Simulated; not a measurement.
Ru: geometry relaxation (part 1 of 2)

System: Ru (slab, 6 atoms in the cell).
Method: DFT RPBE, scalar-relativistic, plane waves, PAW, no spin polarisation.

The structure derives from an entry of the Crystallography Open Database. The input holds or restrains some coordinates. Forces given for the steps count only the free coordinates.

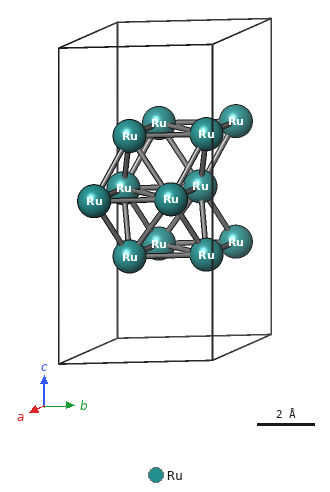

**Figure 1.** The input geometry (ball-and-stick view of the 2 × 1 repeat of the cell, with the vacuum cut short, seen slightly off an axis). An atom can appear more than once, as a periodic image. Near neighbours in the periodic cell (some may lie outside the picture): Ru has 9 Ru at 2.67 to 2.73 Å; Ru has 12 Ru at 2.67 to 2.73 Å.

Key numbers

```tsv
quantity	value
outcome	converged under the restraints of the input
electrons treated	96
free energy	−35312.1862 eV
work function, top face	4.76 eV
work function, bottom face	4.76 eV
Fermi energy	3.731 eV
gap on the k-point mesh	none (metallic)
final volume	275.83 Å³
work function (upper face)	4.76 eV
largest force (length of the vector) at the end, held atoms and coordinates included	0.001 eV/Å
hardware	2 threads of Intel Xeon @ 2.70GHz, 189 GiB of memory available, shared host
wall time	2.2 min (CPU time 4.4 min)
peak memory	0.7 GiB
```

Input file
```yaml
crystal:
  lattice:
    - [2.7332929615, 0.0, 0.0]
    - [-2.7332929615, 4.7342022813, 0.0]
    - [0.0, 0.0, 21.3165232768]
  atoms:
    - { symbol: Ru, position: [0.3333333333, 0.3333333333, 0.3987517049] }
    - { symbol: Ru, position: [0.3333333333, 0.8333333333, 0.3987517049] }
    - { symbol: Ru, position: [0.6666666667, 0.1666666667, 0.5] }
    - { symbol: Ru, position: [0.6666666667, 0.6666666667, 0.5] }
    - { symbol: Ru, position: [0.3333333333, 0.3333333333, 0.6012482951] }
    - { symbol: Ru, position: [0.3333333333, 0.8333333333, 0.6012482951] }
basis:
  ecutwfc: 420
kpoints:
  mp_grid: { grid: [12, 6, 1] }
hamiltonian:
  xc: rpbe
scf:
  occupations: { method: gaussian, width: 0.1 }
output:
  forces: true
  eigenvalues: true
  write_density: true
  write_potential: true
  elf: true
  volumetric_format: npy
relax:
  adjacent_minimum: "off"
  f_tol: 0.03
  max_steps: 70
  constraints: [{ sites: [0, 1] }]
efield:
  axis: 3
  dipole_correction: true
```

Run as:
```bash
dft run input.yaml --threads 2 --pin off --max-ram 5120MiB --backend cpu --events-out ev --progress --plain --runs-dir out
```

Output
```
Engine: dft, x86_64-unknown-linux-gnu
Pseudopotentials: kind: paw
Pseudopotential: Ru, paw, valence charge 16, recommended cutoff 420 eV (normal), Ru.paw
Functional definition: RPBE
  parameter kappa = 0.804
  parameter beta = 0.06672455060314922
  exchange = rpbe_x(kappa = kappa, mu = beta*pi^2/3)
  correlation = pbe_c(beta = beta)
Crystal: 6 atoms, lattice volume = 275.835 Å³
Basis set: ecut = 420 eV, 5373 PW (Γ), exchange–correlation on 40×80×288 points (8 copies of the dense FFT grid, shifted against one another)
Bands: 58, of which v1, the nominal top of the filled ones, is band 48 counted from 1 (47 counted from 0)
Symmetry: 4 space group operations
k-points: 25 of 72 (time reversal used)
Non-local potential: Ru, projectors of the file, l = 0: 3, l = 1: 2, l = 2: 2, l = 3: 1
PAW form: soft (Blöchl's): semilocal exchange-correlation on the pseudo side does not see the compensation charge
PAW frozen core: Ru, regenerated for the run's functional, and the local potential with it (the file was generated under x = pbe(κ = 0.804, μ = 0.2195149727645171), c = pbe(β = 0.06672455060314922))
PAW one-centre angular grid: Ru, 590 points (default); XC on 64 Gauss nodes
Initial density: superposition of atomic densities (neutral atoms: chi_scale 0, normalization atom), corrected by the library's trained network
Initial wavefunctions: pseudopotential atomic-orbital guess
Functional: x = rpbe, c = pbe(β = 0.06672455060314922)
SCF iter   1: F=—  HF=-35312.053209 eV  |F-HF|=—  |Δ(HF+E_count)|=         —  Δρ=8.15e-3  dr2=2.86e-1  ethr=1.77e-3  p=0.000 e·Å  D=1.34e-13 V/Å  ΔV_dip=-0.00 eV  dr2_dipole=1.09e-7  V_vac-E_F(+/−)=4.60/4.60 eV  ⟨swp⟩=8.4  Hψ=6245  notcnv=0
efield: sawtooth ramp at fractional position 0.9500 (placed from the atoms, in the widest stretch of the axis that holds none; the zero of the levels goes with the place), width 0.1000; the density the first Hamiltonian is built on has a dipole p = 0.000 e·Å; the dipole correction subtracts the counter field D = 1.34e-13 V/Å, which shifts the + side's vacuum level by -0.00 eV against the − side's; the planar-averaged density in the ramp window peaks in size at 1.1e-5 e/Å³
preconditioner: auto → LDOS  [metal: Δε(μ)=0.090 eV  Ē_g=4.109 eV  σ=0.100 eV  W_gap=0.45  n_scr=40 (ndim 8)  ℏωp=15.5 eV  f_vac=0.618  D(μ)=4.33/eV (n_scr^D=24)  β→1.0]
SCF iter   2: F=—  HF=-35312.074361 eV  |F-HF|=—  |Δ(HF+E_count)|=   2.12e-2  Δρ=8.83e-3  dr2=5.09e-1  ethr=2.98e-4  p=-0.000 e·Å  D=-2.22e-5 V/Å  ΔV_dip=0.00 eV  dr2_dipole=3.31e-7  V_vac-E_F(+/−)=4.70/4.70 eV  ⟨swp⟩=2.2  Hψ=2566  notcnv=0  defer=50
SCF iter   3: F=—  HF=-35312.041617 eV  |F-HF|=—  |Δ(HF+E_count)|=   3.27e-2  Δρ=1.35e-3  dr2=8.01e-3  ethr=2.98e-4  p=-0.000 e·Å  D=-9.91e-6 V/Å  ΔV_dip=0.00 eV  dr2_dipole=2.82e-8  V_vac-E_F(+/−)=4.73/4.73 eV  ⟨swp⟩=2.0  Hψ=1890  notcnv=0  defer=50
SCF iter   4: F=—  HF=-35312.042196 eV  |F-HF|=—  |Δ(HF+E_count)|=   5.78e-4  Δρ=3.34e-4  dr2=1.01e-3  ethr=8.35e-6  p=-0.000 e·Å  D=-4.79e-6 V/Å  ΔV_dip=0.00 eV  dr2_dipole=3.81e-9  V_vac-E_F(+/−)=4.76/4.76 eV  ⟨swp⟩=2.0  Hψ=2042  notcnv=0  defer=24
SCF iter   5: F=—  HF=-35312.042202 eV  |F-HF|=—  |Δ(HF+E_count)|=   6.14e-6  Δρ=8.93e-5  dr2=6.73e-5  ethr=1.05e-6  p=-0.000 e·Å  D=-2.41e-6 V/Å  ΔV_dip=0.00 eV  dr2_dipole=3.96e-9  V_vac-E_F(+/−)=4.78/4.78 eV  ⟨swp⟩=1.8  Hψ=1535  notcnv=0  defer=24
SCF iter   6: F=-35312.042206 eV  HF=-35312.042215 eV  |F-HF|=8.92e-6  |Δ(HF+E_count)|=   1.29e-5  Δρ=4.51e-5  dr2=1.20e-5  ethr=2.34e-8  p=-0.000 e·Å  D=-1.11e-6 V/Å  ΔV_dip=0.00 eV  dr2_dipole=3.40e-8  V_vac-E_F(+/−)=4.80/4.80 eV  ⟨swp⟩=20.4  Hψ=15490  notcnv=0
SCF 1 converged in 6 iterations: F = -35312.042206 eV  dr2 = 1.20e-5
  Residual-converged pass: ⟨swp⟩=1.1  Hψ=1552  notcnv=0  max |occ|·‖R‖ = 7.0e-9 eV (tolerance 1.0e-8 eV)  dr2=1.20e-5  dr2_onsite=2.70e-7  max |Δocc| = 4.4e-10
  greatest PAW one-centre occupation: 0.997 electrons in one spin orbital (limit 2), on the Ru atom at site 5 (counted from 0), in its partial waves of l = 0
relax step   1: F+E_penalty+E_count = -35312.04220598 eV  Δ(F+E_penalty+E_count) = +0.000e0 eV  max|allowed force component| = 8.992e-1 eV/Å  Δτ_max = 0.0000 Å  (6 SCF iters, dr2 threshold 2.25e-5 eV, accepted)
Initial density: handed on by an earlier stage of this run
Initial wavefunctions: those handed on with the density
SCF iter   1: F=—  HF=-35312.296428 eV  |F-HF|=—  |Δ(HF+E_count)|=         —  Δρ=1.67e-2  dr2=3.94e0  ethr=3.10e-3  p=-0.000 e·Å  D=-1.55e-6 V/Å  ΔV_dip=0.00 eV  dr2_dipole=9.62e-1  V_vac-E_F(+/−)=4.72/4.72 eV  ⟨swp⟩=4.8  Hψ=3430  notcnv=0  defer=36
efield: sawtooth ramp at fractional position 0.9500 (handed on by an earlier solve), width 0.1000; the density the first Hamiltonian is built on has a dipole p = -0.000 e·Å; the dipole correction subtracts the counter field D = -1.55e-6 V/Å, which shifts the + side's vacuum level by +0.00 eV against the − side's; the planar-averaged density in the ramp window peaks in size at 2.4e-6 e/Å³
preconditioner: auto → LDOS  [metal: Δε(μ)=0.093 eV  Ē_g=4.347 eV  σ=0.100 eV  W_gap=0.44  n_scr=40 (ndim 8)  ℏωp=15.5 eV  f_vac=0.627  D(μ)=4.62/eV (n_scr^D=24)  β→1.0]
SCF iter   2: F=—  HF=-35312.334331 eV  |F-HF|=—  |Δ(HF+E_count)|=   3.79e-2  Δρ=2.04e-2  dr2=5.07e0  ethr=3.10e-3  p=-0.003 e·Å  D=-2.17e-3 V/Å  ΔV_dip=0.05 eV  dr2_dipole=1.07e0  V_vac-E_F(+/−)=4.86/4.81 eV  ⟨swp⟩=2.2  Hψ=2225  notcnv=0  defer=42
SCF iter   3: F=—  HF=-35312.175040 eV  |F-HF|=—  |Δ(HF+E_count)|=   1.59e-1  Δρ=2.29e-3  dr2=2.14e-2  ethr=3.10e-3  p=0.002 e·Å  D=1.44e-3 V/Å  ΔV_dip=-0.03 eV  dr2_dipole=1.84e-3  V_vac-E_F(+/−)=4.74/4.77 eV  ⟨swp⟩=2.0  Hψ=1759  notcnv=0  defer=43
SCF iter   4: F=—  HF=-35312.170107 eV  |F-HF|=—  |Δ(HF+E_count)|=   4.93e-3  Δρ=9.01e-4  dr2=8.17e-3  ethr=2.23e-5  p=0.001 e·Å  D=3.30e-4 V/Å  ΔV_dip=-0.01 eV  dr2_dipole=7.73e-4  V_vac-E_F(+/−)=4.76/4.77 eV  ⟨swp⟩=3.4  Hψ=3004  notcnv=0  defer=43
SCF iter   5: F=—  HF=-35312.170104 eV  |F-HF|=—  |Δ(HF+E_count)|=   2.61e-6  Δρ=4.64e-4  dr2=8.00e-4  ethr=8.51e-6  p=0.001 e·Å  D=6.26e-4 V/Å  ΔV_dip=-0.01 eV  dr2_dipole=2.05e-7  V_vac-E_F(+/−)=4.76/4.77 eV  ⟨swp⟩=2.0  Hψ=1957  notcnv=0  defer=43
SCF iter   6: F=—  HF=-35312.170058 eV  |F-HF|=—  |Δ(HF+E_count)|=   4.66e-5  Δρ=1.47e-4  dr2=1.06e-4  ethr=8.33e-7  p=0.001 e·Å  D=6.98e-4 V/Å  ΔV_dip=-0.01 eV  dr2_dipole=6.94e-7  V_vac-E_F(+/−)=4.75/4.77 eV  ⟨swp⟩=2.6  Hψ=2485  notcnv=0  defer=43
SCF iter   7: F=-35312.170071 eV  HF=-35312.170090 eV  |F-HF|=1.86e-5  |Δ(HF+E_count)|=   3.24e-5  Δρ=5.15e-5  dr2=2.52e-5  ethr=5.26e-8  p=0.001 e·Å  D=9.09e-4 V/Å  ΔV_dip=-0.02 eV  dr2_dipole=3.91e-6  V_vac-E_F(+/−)=4.75/4.77 eV  ⟨swp⟩=19.4  Hψ=15822  notcnv=0
SCF 2 converged in 7 iterations: F = -35312.170071 eV  dr2 = 2.52e-5
relax step   2: F+E_penalty+E_count = -35312.17007129 eV  Δ(F+E_penalty+E_count) = -1.279e-1 eV  max|allowed force component| = 4.329e-1 eV/Å  Δτ_max = 0.1963 Å  (7 SCF iters, dr2 threshold 5.05e-5 eV, accepted)
SCF iter   1: F=—  HF=-35312.189697 eV  |F-HF|=—  |Δ(HF+E_count)|=         —  Δρ=3.18e-3  dr2=1.35e-1  ethr=1.63e-3  p=0.001 e·Å  D=9.09e-4 V/Å  ΔV_dip=-0.02 eV  dr2_dipole=3.11e-2  V_vac-E_F(+/−)=4.76/4.78 eV  ⟨swp⟩=2.1  Hψ=2135  notcnv=0  defer=41
efield: sawtooth ramp at fractional position 0.9500 (handed on by an earlier solve), width 0.1000; the density the first Hamiltonian is built on has a dipole p = 0.001 e·Å; the dipole correction subtracts the counter field D = 9.09e-4 V/Å, which shifts the + side's vacuum level by -0.02 eV against the − side's; the planar-averaged density in the ramp window peaks in size at 1.9e-6 e/Å³
preconditioner: auto → LDOS  [metal: Δε(μ)=0.101 eV  Ē_g=4.284 eV  σ=0.100 eV  W_gap=0.49  n_scr=40 (ndim 8)  ℏωp=15.5 eV  f_vac=0.625  D(μ)=4.95/eV (n_scr^D=30)  β→1.0]
SCF iter   2: F=—  HF=-35312.189753 eV  |F-HF|=—  |Δ(HF+E_count)|=   5.62e-5  Δρ=3.29e-3  dr2=1.10e-1  ethr=1.41e-4  p=0.002 e·Å  D=1.50e-3 V/Å  ΔV_dip=-0.03 eV  dr2_dipole=2.04e-2  V_vac-E_F(+/−)=4.74/4.77 eV  ⟨swp⟩=1.8  Hψ=1917  notcnv=0  defer=44
SCF iter   3: F=—  HF=-35312.186235 eV  |F-HF|=—  |Δ(HF+E_count)|=   3.52e-3  Δρ=8.69e-4  dr2=9.69e-3  ethr=1.14e-4  p=0.001 e·Å  D=6.44e-4 V/Å  ΔV_dip=-0.01 eV  dr2_dipole=2.22e-3  V_vac-E_F(+/−)=4.76/4.77 eV  ⟨swp⟩=1.8  Hψ=1619  notcnv=0  defer=44
SCF iter   4: F=—  HF=-35312.185911 eV  |F-HF|=—  |Δ(HF+E_count)|=   3.24e-4  Δρ=1.65e-4  dr2=1.86e-4  ethr=1.01e-5  p=0.001 e·Å  D=7.29e-4 V/Å  ΔV_dip=-0.02 eV  dr2_dipole=1.36e-5  V_vac-E_F(+/−)=4.75/4.77 eV  ⟨swp⟩=1.9  Hψ=1871  notcnv=0  defer=43
SCF iter   5: F=—  HF=-35312.185901 eV  |F-HF|=—  |Δ(HF+E_count)|=   1.03e-5  Δρ=6.16e-5  dr2=6.50e-5  ethr=1.94e-7  p=0.001 e·Å  D=5.86e-4 V/Å  ΔV_dip=-0.01 eV  dr2_dipole=1.97e-5  V_vac-E_F(+/−)=4.76/4.77 eV  ⟨swp⟩=3.0  Hψ=2939  notcnv=0  defer=43
SCF iter   6: F=-35312.185907 eV  HF=-35312.185910 eV  |F-HF|=2.85e-6  |Δ(HF+E_count)|=   8.98e-6  Δρ=2.23e-5  dr2=3.65e-6  ethr=1.22e-8  p=0.001 e·Å  D=4.96e-4 V/Å  ΔV_dip=-0.01 eV  dr2_dipole=1.66e-6  V_vac-E_F(+/−)=4.76/4.77 eV  ⟨swp⟩=19.1  Hψ=14665  notcnv=0
SCF 3 converged in 6 iterations: F = -35312.185907 eV  dr2 = 3.65e-6
relax step   3: F+E_penalty+E_count = -35312.18590716 eV  Δ(F+E_penalty+E_count) = -1.584e-2 eV  max|allowed force component| = 6.947e-2 eV/Å  Δτ_max = 0.0412 Å  (6 SCF iters, dr2 threshold 1.17e-5 eV, accepted)
SCF iter   1: F=—  HF=-35312.186033 eV  |F-HF|=—  |Δ(HF+E_count)|=         —  Δρ=1.90e-4  dr2=3.97e-4  ethr=8.24e-6  p=0.001 e·Å  D=4.96e-4 V/Å  ΔV_dip=-0.01 eV  dr2_dipole=1.44e-4  V_vac-E_F(+/−)=4.76/4.77 eV  ⟨swp⟩=2.0  Hψ=2090  notcnv=0  defer=2
efield: sawtooth ramp at fractional position 0.9500 (handed on by an earlier solve), width 0.1000; the density the first Hamiltonian is built on has a dipole p = 0.001 e·Å; the dipole correction subtracts the counter field D = 4.96e-4 V/Å, which shifts the + side's vacuum level by -0.01 eV against the − side's; the planar-averaged density in the ramp window peaks in size at 2.3e-6 e/Å³
preconditioner: auto → LDOS  [metal: Δε(μ)=0.101 eV  Ē_g=4.280 eV  σ=0.100 eV  W_gap=0.47  n_scr=40 (ndim 8)  ℏωp=15.5 eV  f_vac=0.625  D(μ)=4.78/eV (n_scr^D=26)  β→1.0]
SCF iter   2: F=—  HF=-35312.186021 eV  |F-HF|=—  |Δ(HF+E_count)|=   1.24e-5  Δρ=1.00e-4  dr2=7.49e-5  ethr=4.14e-7  p=0.000 e·Å  D=1.99e-4 V/Å  ΔV_dip=-0.00 eV  dr2_dipole=1.08e-5  V_vac-E_F(+/−)=4.76/4.76 eV  ⟨swp⟩=2.0  Hψ=2122  notcnv=0  defer=3
SCF iter   3: F=—  HF=-35312.186186 eV  |F-HF|=—  |Δ(HF+E_count)|=   1.65e-4  Δρ=5.55e-5  dr2=1.98e-5  ethr=7.80e-8  p=0.000 e·Å  D=1.88e-4 V/Å  ΔV_dip=-0.00 eV  dr2_dipole=1.36e-6  V_vac-E_F(+/−)=4.76/4.77 eV  ⟨swp⟩=2.2  Hψ=2150  notcnv=0  defer=3
SCF iter   4: F=—  HF=-35312.186183 eV  |F-HF|=—  |Δ(HF+E_count)|=   2.51e-6  Δρ=1.44e-5  dr2=5.73e-6  ethr=2.06e-8  p=0.000 e·Å  D=1.32e-4 V/Å  ΔV_dip=-0.00 eV  dr2_dipole=2.27e-6  V_vac-E_F(+/−)=4.76/4.76 eV  ⟨swp⟩=2.5  Hψ=2198  notcnv=0  defer=3
SCF iter   5: F=—  HF=-35312.186183 eV  |F-HF|=—  |Δ(HF+E_count)|=   7.97e-8  Δρ=5.80e-6  dr2=2.38e-7  ethr=5.97e-9  p=0.000 e·Å  D=8.95e-5 V/Å  ΔV_dip=-0.00 eV  dr2_dipole=3.40e-8  V_vac-E_F(+/−)=4.76/4.76 eV  ⟨swp⟩=1.5  Hψ=1558  notcnv=0  defer=3
SCF iter   6: F=—  HF=-35312.186183 eV  |F-HF|=—  |Δ(HF+E_count)|=   1.99e-8  Δρ=5.11e-6  dr2=2.51e-7  ethr=1.04e-10  p=0.000 e·Å  D=3.83e-5 V/Å  ΔV_dip=-0.00 eV  dr2_dipole=8.83e-8  V_vac-E_F(+/−)=4.76/4.76 eV  ⟨swp⟩=16.0  Hψ=12143  notcnv=0
SCF iter   7: F=-35312.186183 eV  HF=-35312.186183 eV  |F-HF|=6.54e-9  |Δ(HF+E_count)|=   2.69e-8  Δρ=1.21e-6  dr2=1.10e-8  ethr=1.04e-10  p=0.000 e·Å  D=1.70e-5 V/Å  ΔV_dip=-0.00 eV  dr2_dipole=3.20e-9  V_vac-E_F(+/−)=4.76/4.76 eV  ⟨swp⟩=9.2  Hψ=10842  notcnv=0
SCF 4 converged in 7 iterations: F = -35312.186183 eV  dr2 = 1.10e-8
  greatest PAW one-centre occupation: 0.997 electrons in one spin orbital (limit 2), on the Ru atom at site 1 (counted from 0), in its partial waves of l = 0
relax step   4: F+E_penalty+E_count = -35312.18618326 eV  Δ(F+E_penalty+E_count) = -2.761e-4 eV  max|allowed force component| = 6.351e-4 eV/Å  Δτ_max = 0.0027 Å  (7 SCF iters, accepted)
```

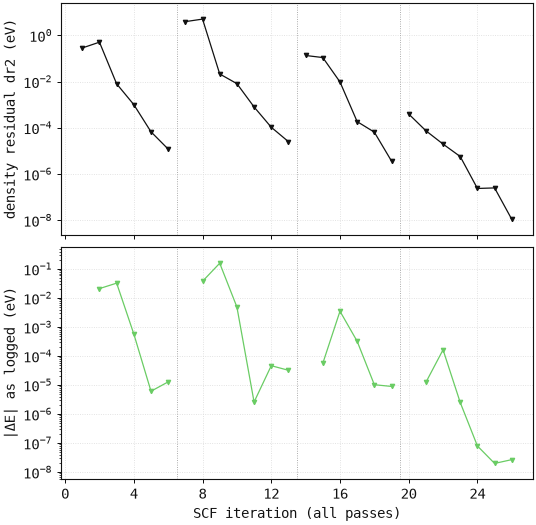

**Figure 2.** Convergence of the self-consistent field: density residual dr2 and size of the energy change against the SCF iteration. The dotted lines part the SCF passes of the relaxation: geometry steps, rejected trials and re-solves on a re-selected basis. The passes take 6, 7, 6 and 7 iterations.
